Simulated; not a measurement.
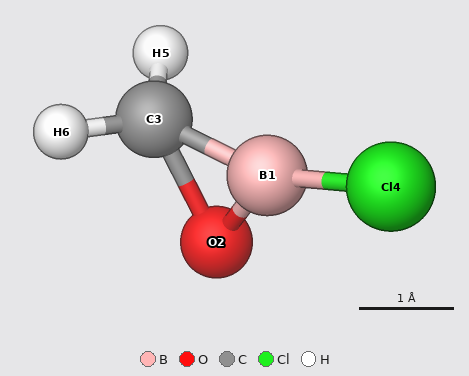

The structure as given in the input (ball-and-stick view, seen at a tilt; atoms are numbered from 1 in the order of the input). Bond lengths as drawn: B–C 1.50 Å, B–Cl 1.72 Å, B–O 1.32 Å, C–H 1.09 Å and C–O 1.52 Å.

CH2BClO: single-point calculation

CH2BClO, computed with RKS r2SCAN0-D4/def2-TZVPP.

The geometry comes from this level: PBE0-D4/def2-TZVP.

What the program printed:
```
Functional definition: r2SCAN0
  name "r2SCAN0"
  cite "Bursch, Neugebauer, Ehlert & Grimme, J. Chem. Phys. 156, 134105 (2022) doi:10.1063/5.0086040"
  cite "Furness, Kaplan, Ning, Perdew & Sun, J. Phys. Chem. Lett. 11, 8208 (2020) doi:10.1021/acs.jpclett.0c02405"
  cite "Furness, Kaplan, Ning, Perdew & Sun, J. Phys. Chem. Lett. 11, 9248 (2020) doi:10.1021/acs.jpclett.0c03077"
  parent r2scan
  parameter a = 0.25
  parameter k0 = 0.174
  parameter k1 = 0.065
  parameter a1 = 4.9479
  exchange = (1 - a)*r2scan_x(k0 = k0, k1 = k1, a1 = a1) + a*exact_x
  correlation = r2scan_c
943 factors; their error is unknown
mean field evaluation 1: about -16310.3921 eV, gradient 4.6e1 eV
mean field evaluation 2: about -16305.7426 eV, gradient 6.8e1 eV
mean field evaluation 4: about -16314.6705 eV, gradient 3.2e0 eV
mean field evaluation 8: about -16314.6913 eV, gradient 2.5e-2 eV
mean field evaluation 16: about -16314.7245 eV, gradient 4.5e-5 eV
mean field -16314.72452191 eV, -599.5550676628 hartree, gradient 4.5e-5 eV, S^2 0.000000; 0 other end points of the search recorded, 0 dependent functions left out
reference -16314.72452969 eV, -599.5550679487 hartree; 19, 19 occupied and 144, 144 virtual orbitals, 943 factors
Total energy: -16314.75222142 eV, -599.5560856009 hartree
```

This output came from the following input.

The input:
```yaml
crystal:
  periodic: [false, false, false]
  atoms:
    - {symbol: B, position_ang: [0.091682, -1.584422, 0.467906]}
    - {symbol: O, position_ang: [-0.992385, -1.637382, -0.291894]}
    - {symbol: C, position_ang: [-1.171800, -1.077924, 1.104754]}
    - {symbol: Cl, position_ang: [1.755357, -1.985909, 0.343806]}
    - {symbol: H, position_ang: [-1.445329, -0.027134, 1.096205]}
    - {symbol: H, position_ang: [-1.802506, -1.708004, 1.724625]}
basis:
  gaussian: {orbitals: def2-TZVPP}
hamiltonian: {xc: {name: r2SCAN0}, dispersion: d4}
```

Run as:
```bash
dft run in.yaml --threads 4 --pin off --events-out ev --progress --plain --max-ram 9574MiB
```

Key numbers:

- outcome: converged
- total energy: −16314.7522 eV
- mean-field energy: −16314.7245 eV
- dispersion energy: −0.0277 eV
- SCF solution under orbital rotations: stable
- hardware: 4 threads of Arm Neoverse V1, 23 GiB of memory available, shared host
- wall time: 2.5 s (CPU time 7.8 s)
- peak memory: 0.52 GiB
